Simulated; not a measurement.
Lu2CCl2 (5 atoms in the cell), run with an electronic-structure code.

```
crystal:
  lattice:
    - [0.94110208, 0.54334554, 5.00756917]
    - [-0.94110208, 0.54334554, 5.00756917]
    - [0.0, -1.08669108, 5.00756917]
  atoms:
    - { symbol: C, position: [0.5, 0.5, 0.5] }
    - { symbol: Cl, position: [0.7277206638, 0.7277206638, 0.7277206638] }
    - { symbol: Cl, position: [0.2722793362, 0.2722793362, 0.2722793362] }
    - { symbol: Lu, position: [0.1213946079, 0.1213946079, 0.1213946079] }
    - { symbol: Lu, position: [0.8786053921, 0.8786053921, 0.8786053921] }
basis:
  ecutwfc: 420
kpoints:
  mp_grid: { grid: [9, 9, 9] }
hamiltonian:
  xc: pbesol
scf:
  occupations: { method: gaussian, width: 0.02 }
  max_iter: 60
output:
  forces: true
  eigenvalues: true
  stress: true
```

Command:
```bash
dft run input.yaml --threads 8 --pin off --max-ram 14336MiB --backend cpu --events-out ev --progress --plain --runs-dir out
```

Q: How does the iteration go?

A: Converged, in 18 iterations. The residual falls almost steadily, with no more than small rises or pauses. From the first spectrum the program read the system as an insulator and chose the LDOS preconditioner. The input holds a fault (a lattice far too small). The SCF closed all the same, which doesn't make the results meaningful for the real system.

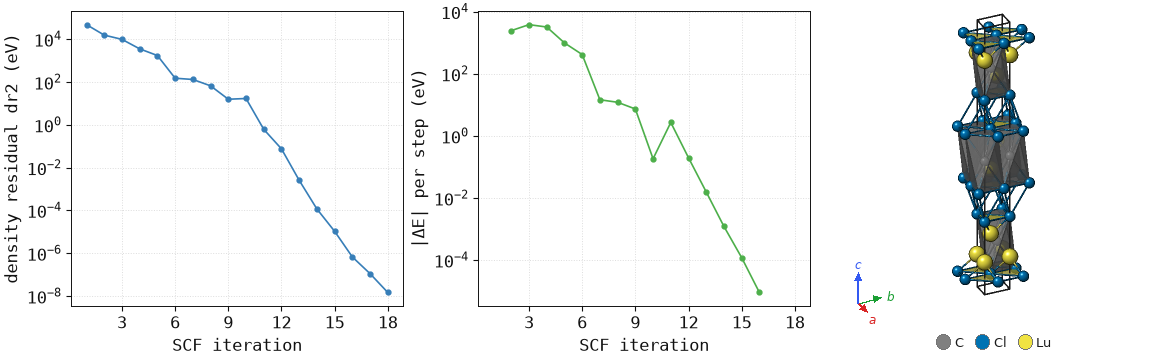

Beside the plot: the structure in its conventional cell.

SCF iterations of a calculation: density residual dr2, step-to-step change of the Harris–Foulkes energy. Energy differences below 3 × 10⁻⁶ eV aren't drawn. The starting density is a sum of atomic densities corrected by a trained network.

The run behind this (5 atoms in its input) took 7 s of wall time on 8 threads of Arm Neoverse V2, with a peak memory of 0.43 GiB. The host was shared with other jobs. The program was a development build.
